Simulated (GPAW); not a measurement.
# Core-hole calculation of the Mg K edge in MgSe (Fm-3m)

Aim: the near-edge shape at the Mg K edge of MgSe (Fm-3m), and what the core hole does to it.

Calculated with GPAW 26.7.0; X-ray absorption from dipole matrix elements to empty bands, plane-wave PAW PBE.

The database entry behind the starting cell differs from later determinations by our own check (0.1 to 0.3 % short, probably kX units), so it need not match the best structure at ambient conditions.

## (1) The starting structure

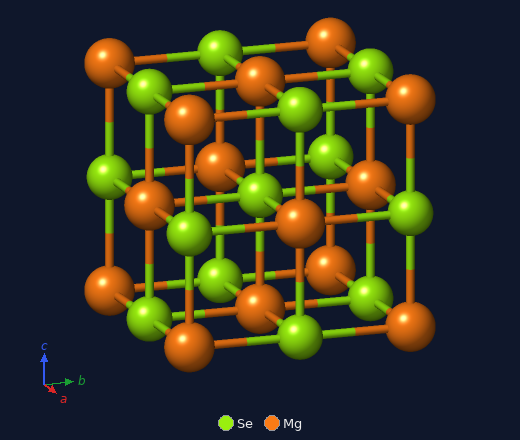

The cell as given, slightly off an axis (selenium green, magnesium orange). This picture shows the conventional cell, with its axes. Some periodic images of atoms are drawn too.

Coordinates:

```
Se Mg
1.0
     0.00000    2.72550    2.72550
     2.72550    0.00000    2.72550
     2.72550    2.72550    0.00000
Se Mg
1 1
Direct
  0.50000 0.50000 0.50000
  0.00000 0.00000 0.00000
```

## (2) Ground state of the crystal

The ground state comes first: it tells whether the system has a gap, which decides how the excited electron is treated.

Contents of scf.py:

```python
import numpy as np
from ase import Atoms
from ase.parallel import parprint, paropen
from gpaw import GPAW, PW, FermiDirac, Mixer, MixerDif, setup_paths
from gpaw.test import gen
setup_paths.insert(0, '.')
gen('Mg', name='nch1s', xcname='PBE', corehole=(1, 0, 0), write_xml=True)
from gpaw.mpi import world
world.barrier()

atoms = Atoms('SeMg',
    cell=[[0, 2.7255, 2.7255],
     [2.7255, 0, 2.7255],
     [2.7255, 2.7255, 0]],
    scaled_positions=[[0.5, 0.5, 0.5],
     [0, 0, 0]],
    pbc=True)
atoms.calc = calc = GPAW(legacy_gpaw=True, mode=PW(430), xc='PBE', setups={1: 'nch1s'},
    kpts={'size': (8, 8, 8), 'gamma': True}, occupations=FermiDirac(0.05),
    charge=0, mixer=Mixer(0.1, 5, 50), maxiter=150,
    convergence={'density': 0.0001}, txt='scf.txt')
energy = atoms.get_potential_energy() + calc.get_reference_energy()
ef = calc.get_fermi_level()
out = dict(energy=energy, fermi=ef, forces=atoms.get_forces().tolist())
parprint(f'all-electron energy {energy:.4f} eV, Fermi level {ef:.4f} eV')
ev = np.array([[calc.get_eigenvalues(k, s) for k in range(len(calc.get_ibz_k_points()))] for s in range(calc.get_number_of_spins())])
out['homo'], out['lumo'], out['counts'] = ev[ev < ef].max(), ev[ev > ef].min(), sorted(set((ev < ef).sum((0, 2)).tolist()))
out['filled'] = (ev[:, 0] < ef).sum(1).tolist()
import json
with paropen('out.json', 'w') as f:
    json.dump(out, f)
```

Run with:

```
> OMP_NUM_THREADS=1 mpirun -n 4 gpaw python scf.py
```

Numbers of over 12 decimals in the logs are rounded to 6 here.

What it wrote:

```text
Input parameters:
  convergence: {density: 0.0001}
  kpts: {gamma: True,
         size: (8, 8, 8)}
  maxiter: 150
  mixer: {backend: pulay,
          beta: 0.1,
          method: separate,
          nmaxold: 5,
          weight: 50}
  mode: {ecut: 430.0,
         name: pw}
  occupations: {fixmagmom: False,
                name: fermi-dirac,
                width: 0.05}
  setups: {1: nch1s}
  xc: PBE

Initialize ...

[... PAW data sets ...]

Reference energy: -71553.177224  # eV

Spin-paired calculation

[... convergence settings ...]
Symmetries present (total): 48
  [... symmetry matrices ...]

512 k-points: 8 x 8 x 8 Monkhorst-Pack grid + [1/16,1/16,1/16]
29 k-points in the irreducible part of the Brillouin zone
       k-points in crystal coordinates                weights
   0:     0.00000000    0.00000000    0.00000000          1/512
   1:     0.12500000    0.12500000    0.00000000          6/512
   2:     0.12500000    0.12500000    0.12500000          8/512
   3:     0.25000000    0.12500000    0.12500000         12/512
   4:     0.25000000    0.25000000    0.00000000          6/512
   5:     0.25000000    0.25000000    0.12500000         24/512
   6:     0.25000000    0.25000000    0.25000000          8/512
   7:     0.37500000    0.25000000   -0.37500000         24/512
   8:     0.37500000    0.25000000    0.12500000         24/512
   9:     0.37500000    0.25000000    0.25000000         24/512
          ...
  28:     0.50000000    0.50000000    0.50000000          4/512

Wave functions: Plane wave expansion
  Cutoff energy: 430.000 eV
  Number of coefficients (min, max): 790, 869
  Pulay-stress correction: 0.000000 eV/Ang^3 (de/decut=0.000000)
  Using FFTW library
  Wavefunction extrapolation:
    Improved wavefunction reuse through dual PAW basis

Occupation numbers: Fermi-Dirac:
  width: 0.0500  # eV

Eigensolver
   Davidson(niter=2)

Densities:
  Coarse grid: 20*20*20 grid
  Fine grid: 40*40*40 grid
  Total Charge: 0.000000

Density mixing:
  Method: separate
  Backend: pulay
  Linear mixing parameter: 0.1
  old densities: 5
  Width of damping distribution: 1.1
  Damping of long wavelength oscillations: 50

[... Hamiltonian set-up ...]
Number of atoms: 2
Number of atomic orbitals: 12
Number of bands in calculation: 12
Number of valence electrons: 16
Bands to converge: occupied

... initialized

Initializing position-dependent things.

Density initialized from atomic densities
Creating initial wave functions:
  12 bands from LCAO basis set

                Se

       Mg

Atomic positions and initial magnetic moments

Positions:
   0 Se     2.725500    2.725500    2.725500    ( 0.0000,  0.0000,  0.0000)
   1 Mg     0.000000    0.000000    0.000000    ( 0.0000,  0.0000,  0.0000)

Unit cell:
           periodic     x           y           z      points  spacing
  1. axis:    yes    0.000000    2.725500    2.725500    20     0.1574
  2. axis:    yes    2.725500    0.000000    2.725500    20     0.1574
  3. axis:    yes    2.725500    2.725500    0.000000    20     0.1574

  Lengths:   3.854439   3.854439   3.854439
  Angles:   60.000000  60.000000  60.000000

Effective grid spacing dv^(1/3) = 0.1717

iter:   1    -7.752063
iter:   2    -7.681240   -0.82  -1.18
iter:   3    -7.540554   -1.13  -1.25
iter:   4    -7.548850   -1.80  -1.67
iter:   5    -7.549775   -2.54  -1.91
iter:   6    -7.549706c  -3.22  -2.77
iter:   7    -7.549613c  -4.31  -2.89
iter:   8    -7.549511c  -5.13  -3.26
iter:   9    -7.549518c  -6.18  -3.62
iter:  10    -7.549513c  -6.40  -4.11c
iter:  11    -7.549513c  -7.60c -4.83c

Converged after 11 iterations.

Dipole moment: (0.000000, 0.000000, 0.000000) |e|*Ang

Energy contributions relative to reference atoms: (reference = -71553.177224)

Kinetic:        +10.750054
Potential:       -8.905598
External:        +0.000000
XC:              -9.301078
Entropy (-ST):   -0.000000
Local:           -0.092891
SIC:             +0.000000
--------------------------
Free energy:     -7.549513
Extrapolated:    -7.549513

Showing only first 2 kpts
 Kpt  Band  Eigenvalues  Occupancy
  0     6      4.95794    2.00000
  0     7      4.95794    2.00000
  0     8      7.57945    0.00000
  0     9     12.38661    0.00000

  1     6      4.60514    2.00000
  1     7      4.60514    2.00000
  1     8      8.94826    0.00000
  1     9     12.56971    0.00000

Fermi level: 5.89819

Gap: 1.822 eV
Transition (v -> c):
  (s=0, k=0, n=7, [0.00, 0.00, 0.00]) -> (s=0, k=24, n=8, [0.50, 0.50, 0.00])
Direct/indirect transitions are different
Direct gap: 2.622 eV
Transition at: (s=0, k=0, n=7, [0.00, 0.00, 0.00])

Forces in eV/Ang:
  0 Se    0.00000    0.00000    0.00000
  1 Mg    0.00000    0.00000    0.00000
Scalar-relativistic atomic PBE calculation for Mg (Magnesium, Z=12)
Core hole in 1s state (1s occupation: 2.0)
450 radial gridpoints.
|------------------------------------------------|
|------------------------------------------------|
[... the atom generator's iteration count ...]

Energy contributions:
-------------------------
Kinetic:     +200.487942
XC:           -16.336817
Potential:   -384.421890
-------------------------
Total:       -200.270765

state      eigenvalue         ekin         rmax
-----------------------------------------------
1s^2.0 :   -46.286999    67.501710        0.085
2s^2.0 :    -2.934062     8.686765        0.547
2p^6.0 :    -1.712990     7.800233        0.479
3s^2.0 :    -0.172913     0.654798        2.555
3p^0.0 :    -0.048879     0.333529        3.474
-----------------------------------------------
(units: Bohr and Hartree)

Generating PAW setup
Kinetic energy of the core from tauc = 135.251255
Cutoffs:
rc(s)=2.060
rc(p)=2.050
rc(d)=1.960
rc(vbar)=2.000
rc(comp)=1.950
rc(nct)=2.060

Kinetic energy of the core states: 135.003419
Charge: 0.0
Core electrons: 2.0
Valence electrons: 10.0
Pseudo-core charge: 0.000000
Shape function alpha=2.630
Pseudo-electron charge 2.896597
state    eigenvalue         norm
--------------------------------
2s(2) :    -2.934062     0.142341
3s(2) :    -0.172913     1.007240
2p(6) :    -1.712990     0.099573
3p(0) :    -0.048879     0.994108
*d    :     0.000000
--------------------------------

Diagonalizing with gridspacing h=0.050

state   all-electron     PAW
-------------------------------
2s:      -2.934062    -2.934642
2p:      -1.712990    -1.713842
*d:                    0.031038
*f:                    0.066960
-------------------------------
all-electron energy -71560.7267 eV, Fermi level 5.8982 eV
```

It took 3.3 s on 4 MPI ranks of Arm Neoverse V2, shared host; peak memory 0.16 GiB.

The mesh shows a gap of 1.82 eV, so the hole is first treated in a charged cell, without the excited electron.

## (3) Spectrum without a core hole, Mg atom 2

This cheap baseline ignores the attraction of the hole: it shows the absorber's empty states as they are in the ground state. The data set with a hole of occupation 0 only carries the core orbital.

The absorber has 6 Se at 2.73 Å (octahedral, site symmetry m-3m).

Contents of xas.py:

```python
import numpy as np
from ase import Atoms
from ase.parallel import parprint, paropen
from gpaw import GPAW, PW, FermiDirac, Mixer, MixerDif, setup_paths
from gpaw.test import gen
setup_paths.insert(0, '.')
gen('Mg', name='nch1s', xcname='PBE', corehole=(1, 0, 0), write_xml=True)
from gpaw.mpi import world
world.barrier()

atoms = Atoms('SeMg',
    cell=[[0, 2.7255, 2.7255],
     [2.7255, 0, 2.7255],
     [2.7255, 2.7255, 0]],
    scaled_positions=[[0.5, 0.5, 0.5],
     [0, 0, 0]],
    pbc=True)
atoms.calc = calc = GPAW(legacy_gpaw=True, mode=PW(430), xc='PBE', setups={1: 'nch1s'},
    kpts={'size': (8, 8, 8), 'gamma': True}, occupations=FermiDirac(0.02),
    charge=0, mixer=Mixer(0.1, 5, 50), maxiter=150,
    convergence={'density': 0.0001}, txt='scf.txt')
energy = atoms.get_potential_energy() + calc.get_reference_energy()
ef = calc.get_fermi_level()
out = dict(energy=energy, fermi=ef, forces=atoms.get_forces().tolist())
parprint(f'all-electron energy {energy:.4f} eV, Fermi level {ef:.4f} eV')
ev = np.array([[calc.get_eigenvalues(k, s) for k in range(len(calc.get_ibz_k_points()))] for s in range(calc.get_number_of_spins())])
out['homo'], out['lumo'], out['counts'] = ev[ev < ef].max(), ev[ev > ef].min(), sorted(set((ev < ef).sum((0, 2)).tolist()))
out['filled'] = (ev[:, 0] < ef).sum(1).tolist()

from ase.units import Ha
from gpaw.xas import dipole_matrix_elements
nb = int(calc.get_number_of_electrons() / 2) + 27
top = nb
nscf = calc.fixed_density(kpts={'size': (7, 7, 7), 'gamma': True},
    convergence={'eigenstates': 1.0}, txt='nscf.txt')
nscf.diagonalize_full_hamiltonian(nbands=nb)
cell = atoms.cell.array
ops = [cell.T @ U.T @ np.linalg.inv(cell.T) for U in nscf.wfs.kd.symmetry.op_scc]
filled = [8]  # bands filled in the ground state, by spin
E = np.arange(-25, 34, 0.1)
fwhm = np.interp(E, [4, 25], [0.9, 3.5])
Y, X, zero, highest = 0, 0, 1e9, 1e9
for spin in range(nscf.get_number_of_spins()):
    wfs = nscf.wfs
    A = dipole_matrix_elements(wfs.setups[1])
    eps = np.zeros((wfs.kd.nibzkpts, nb))
    d = np.zeros((3, A.shape[1], wfs.kd.nibzkpts, nb), complex)
    for kpt in wfs.kpt_u:
        if kpt.s == spin and 1 in kpt.P_ani:
            eps[kpt.k] = kpt.eps_n * Ha
            d[:, :, kpt.k] = (kpt.weight * wfs.nspins / 2) ** 0.5 * np.inner(A, kpt.P_ani[1])
    world.sum(eps)
    world.sum(d)
    T = np.einsum('amkn,bmkn->abkn', d, d.conj()).real
    T = sum(np.einsum('ai,ijkn,bj->abkn', R, T, R) for R in ops) / len(ops)
    empty = np.ones_like(eps, bool) & (np.arange(nb) >= filled[spin])
    zero, highest = min(zero, eps[empty].min()), min(highest, eps[:, top - 1].min())
    lines = [(eps, T, empty)] if spin == 0 else lines + [(eps, T, empty)]
for eps, T, empty in lines:
    f = np.einsum('aakn->akn', T).reshape(3, -1)
    x = eps.ravel() - zero
    w = np.interp(x, E, fwhm) / 2.35482
    g = np.exp(-0.5 * ((E[:, None] - x) / w) ** 2) / (w * (2 * np.pi) ** 0.5)
    Y = Y + (f * empty.ravel()) @ g.T
    X = X + (f * ~empty.ravel()) @ g.T
out.update(E=E.round(2).tolist(), xas=Y.tolist(), xes=X.tolist(), zero=zero, valid=highest - zero, nk=len(eps), nb=nb)
for i in range(0, len(E), 10):
    parprint(f'{E[i]:7.2f}', *(f'{v:10.3e}' for v in Y[:, i]))
import json
with paropen('out.json', 'w') as f:
    json.dump(out, f)
```

Run with:

```
> OMP_NUM_THREADS=1 mpirun -n 4 gpaw python xas.py
```

What it wrote:

```text
Input parameters:
  convergence: {density: 0.0001}
  kpts: {gamma: True,
         size: (8, 8, 8)}
  maxiter: 150
  mixer: {backend: pulay,
          beta: 0.1,
          method: separate,
          nmaxold: 5,
          weight: 50}
  mode: {ecut: 430.0,
         name: pw}
  occupations: {fixmagmom: False,
                name: fermi-dirac,
                width: 0.02}
  setups: {1: nch1s}
  xc: PBE

Initialize ...

[...]
*d    :     0.000000
--------------------------------

Diagonalizing with gridspacing h=0.050

state   all-electron     PAW
-------------------------------
2s:      -2.934062    -2.934642
2p:      -1.712990    -1.713842
*d:                    0.031038
*f:                    0.066960
-------------------------------
all-electron energy -71560.7267 eV, Fermi level 5.5824 eV
[...]
32.00  4.236e-06  4.236e-06  4.236e-06
  33.00  3.784e-06  3.784e-06  3.784e-06
[key lines of the parts left out:]
Converged after 11 iterations.
Dipole moment: (0.000000, 0.000000, 0.000000) |e|*Ang
Free energy:     -7.549513
Fermi level: 5.58240
```

Elapsed: 10 s, on 4 MPI ranks; peak memory 0.25 GiB.

The Mg K spectrum, Mg atom 2, no core hole (energy from the lowest empty level; intensity scaled to a mean of 1 over the first 20 eV):

```
E (eV)  intensity
  -2.0       0.00
  -0.5       0.00
   1.0       0.19
   2.5       0.87
   4.0       1.38
   5.5       1.47
   7.0       1.04
   8.5       1.19
  10.0       1.69
  11.5       1.01
  13.0       0.84
  14.5       1.10
  16.0       0.87
  17.5       0.92
  19.0       0.77
  20.5       0.73
  22.0       0.95
  23.5       1.17
  25.0       1.18
  26.5       1.08
  28.0       1.00
  29.5       0.86
  31.0       0.62
```

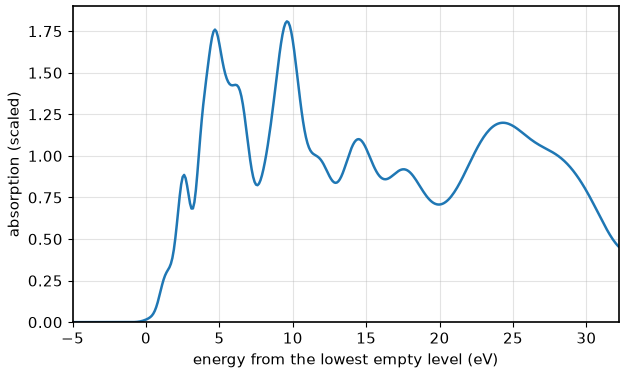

The Mg K edge, Mg atom 2, no core hole: main maxima at 4.7, 9.6 and 14.5 eV.

Main maxima below 24 eV (height): 2.6 eV (0.89), 4.7 eV (1.76), 9.6 eV (1.81), 14.5 eV (1.10) and 17.5 eV (0.92). A K edge sees empty p states on the absorber.

The same matrix elements for filled bands give the Mg K emission of Mg atom 2 (ground-state approximation; energy from the lowest empty level, largest value 1):

```
E (eV)  emission
 -24.0      0.00
 -22.5      0.00
 -21.0      0.00
 -19.5      0.00
 -18.0      0.00
 -16.5      0.00
 -15.0      0.02
 -13.5      0.21
 -12.0      0.00
 -10.5      0.00
  -9.0      0.00
  -7.5      0.00
  -6.0      0.61
  -4.5      0.74
  -3.0      0.76
  -1.5      0.02
   0.0      0.00
   1.5      0.00
   3.0      0.00
```

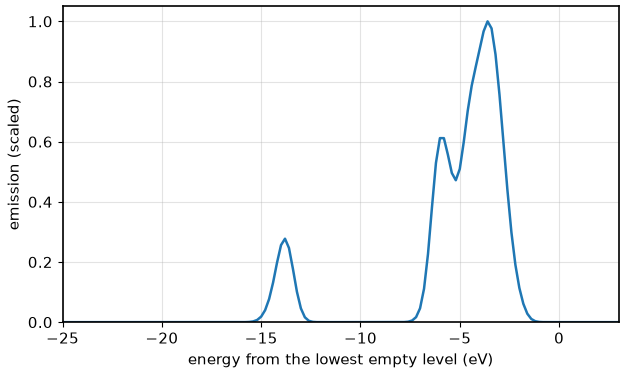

X-ray emission from the filled bands.

Emission maxima: -13.8 eV (0.28), -6.0 eV (0.61) and -3.6 eV (1.00).

## (4) Reference energy of the supercell

The photon energy needs a difference of total energies, so the cell and mesh of the coming hole run are first run without a hole.

scf.py: that of step 2 with these lines changed.

```diff
@@ -10,11 +10,21 @@
 
-atoms = Atoms('SeMg',
-    cell=[[0, 2.7255, 2.7255],
-     [2.7255, 0, 2.7255],
-     [2.7255, 2.7255, 0]],
-    scaled_positions=[[0.5, 0.5, 0.5],
-     [0, 0, 0]],
+atoms = Atoms('Se6Mg6',
+    cell=[[2.7255, 2.7255, -5.451],
+     [2.7255, 5.451, 2.7255],
+     [5.451, -2.7255, -2.7255]],
+    scaled_positions=[[0.75, 0.75, 0.25],
+     [0.91666667, 0.25, 0.41666667],
+     [0.08333333, 0.75, 0.58333333],
+     [0.25, 0.25, 0.75],
+     [0.41666667, 0.75, 0.91666667],
+     [0.58333333, 0.25, 0.08333333],
+     [0, 0, 0],
+     [0.16666667, 0.5, 0.16666667],
+     [0.33333333, 0, 0.33333333],
+     [0.5, 0.5, 0.5],
+     [0.66666667, 0, 0.66666667],
+     [0.83333333, 0.5, 0.83333333]],
     pbc=True)
-atoms.calc = calc = GPAW(legacy_gpaw=True, mode=PW(430), xc='PBE', setups={1: 'nch1s'},
-    kpts={'size': (8, 8, 8), 'gamma': True}, occupations=FermiDirac(0.05),
+atoms.calc = calc = GPAW(legacy_gpaw=True, mode=PW(430), xc='PBE', setups={6: 'nch1s'},
+    kpts={'size': (3, 3, 3), 'gamma': True}, occupations=FermiDirac(0.02),
     charge=0, mixer=Mixer(0.1, 5, 50), maxiter=150,
```

Run with:

```
> OMP_NUM_THREADS=1 mpirun -n 4 gpaw python scf.py
```

What it wrote:

```text
Input parameters:
  convergence: {density: 0.0001}
  kpts: {gamma: True,
         size: (3, 3, 3)}
  maxiter: 150
  mixer: {backend: pulay,
          beta: 0.1,
          method: separate,
          nmaxold: 5,
          weight: 50}
  mode: {ecut: 430.0,
         name: pw}
  occupations: {fixmagmom: False,
                name: fermi-dirac,
                width: 0.02}
  setups: {6: nch1s}
  xc: PBE

Initialize ...

[...]
2s(2) :    -2.934062     0.142341
3s(2) :    -0.172913     1.007240
2p(6) :    -1.712990     0.099573
3p(0) :    -0.048879     0.994108
*d    :     0.000000
--------------------------------

Diagonalizing with gridspacing h=0.050

state   all-electron     PAW
-------------------------------
2s:      -2.934062    -2.934642
2p:      -1.712990    -1.713842
*d:                    0.031038
*f:                    0.066960
-------------------------------
all-electron energy -429364.3458 eV, Fermi level 5.7724 eV
[key lines of the parts left out:]
Converged after 13 iterations.
Dipole moment: (-0.000000, 0.000000, 0.000000) |e|*Ang
Free energy:    -45.283460
Fermi level: 5.77238
```

Elapsed: 16 s, on 4 MPI ranks; peak memory 0.23 GiB; 64 s of CPU time.

Reference energy: -429364.346 eV with the cores included.

(Continued in part 2 of 3.)

[Banner, clock and machine lines of the logs are left out without a mark of their own.]

[Logs are printed without paths, hosts, clocks, repeated set-up lines and the standing remarks that a program may print on its own settings, such as how far it seeks lower states.]

[Hosts, paths, dates, database ids (printed as entryN), source tags and the programs' standing remarks are cut or masked in the printed files.]

[Lists of maxima count a maximum above −3 eV only where it reaches 4 % of the highest in the window and stands out from its surroundings by 2 % of it (1.5 % where it reaches 55 %); shoulders and weaker maxima are passed over, and of the rest the first, up to two pre-edge ones and the few strongest are named.]
